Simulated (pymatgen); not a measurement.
# Sr₂Fe₂S₂OF₂ seen with X-rays and with neutrons

Sr₂Fe₂S₂OF₂ (space group I4/mmm, No. 139), a = 4.040 Å and c = 17.998 Å. The two patterns below are simulations from the same structure, for Mo Kα radiation (0.7107 Å) and neutrons of 1.622 Å (without magnetic scattering). The axis Q = 4π sin θ/λ doesn’t depend on the wavelength, so lines of the same planes stand at the same place.

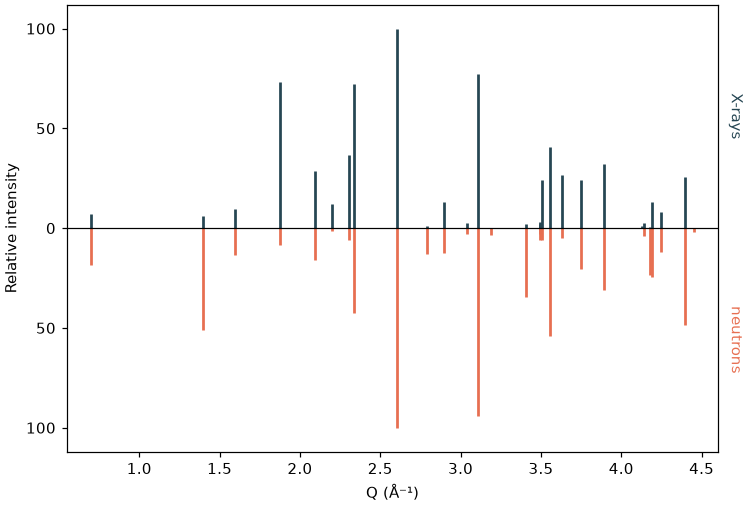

(114), at d = 2.412 Å, is the strongest line with both in the range shown. (004) goes from 6 % with X-rays to 51 % with neutrons. (103) goes from 73 % with X-rays to 8 % with neutrons. X-rays scatter from electrons, so Sr with 38 of them outweighs O with 8, and the atoms' scattering falls off towards high Q. Neutrons scatter from nuclei, without such a fall-off, and with scattering lengths that have nothing to do with the number of electrons: 7.0 fm for Sr, 9.4 fm for Fe, 2.8 fm for S, 5.7 fm for F and 5.8 fm for O. The X-ray pattern was computed with the atoms at rest, the neutron pattern with B factors of 0.4 to 0.8 Å². Both patterns are scaled to their strongest line in the range shown; lines under about 0.5 % are missing.

Run times and hardware (pymatgen, Sr2Fe2S2OF2), all on 1 thread of Arm Neoverse V1, shared host:

| run | wall time |
| --- | --- |
| X-ray powder pattern | 1.6 s |
| neutron powder pattern | 1.5 s |
